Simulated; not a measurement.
# Structure of PbF₂

Fluorocronite (PbF₂) (space group Fm3̄m, No. 225), with a = 5.899 Å. This is the relaxed structure, by PBEsol.

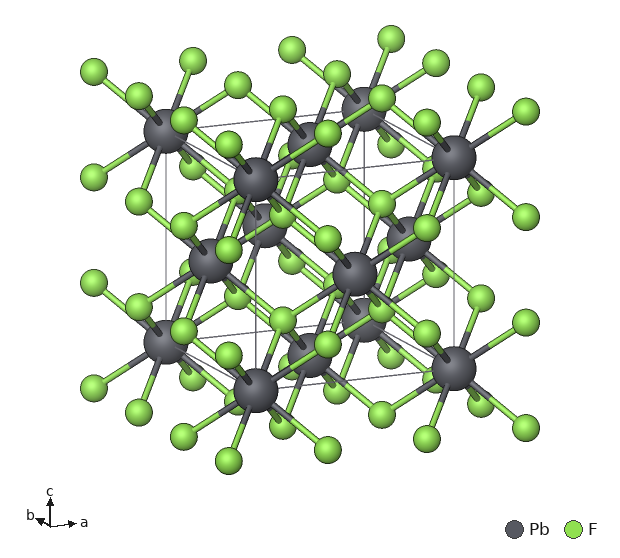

Thin lines mark the conventional cell. Atoms beyond the cell are drawn where they complete the neighbours of those inside.

Around each Pb lie eight F, at the corners of a regular cube, 2.55 Å away. The PbF₈ cubes share edges with one another. Each F is bound to four Pb. Taken together, the bonds run through the whole crystal in three dimensions.

With 4 formula units in a cell of 205.2 Å³ the density is 7.94 g/cm³.

Run time: 3.8 s on 4 threads of Arm Neoverse V1, shared host (cell relaxation, PBEsol, PbF2, 3 atoms, k-mesh 8×8×8, cutoff 420 eV).
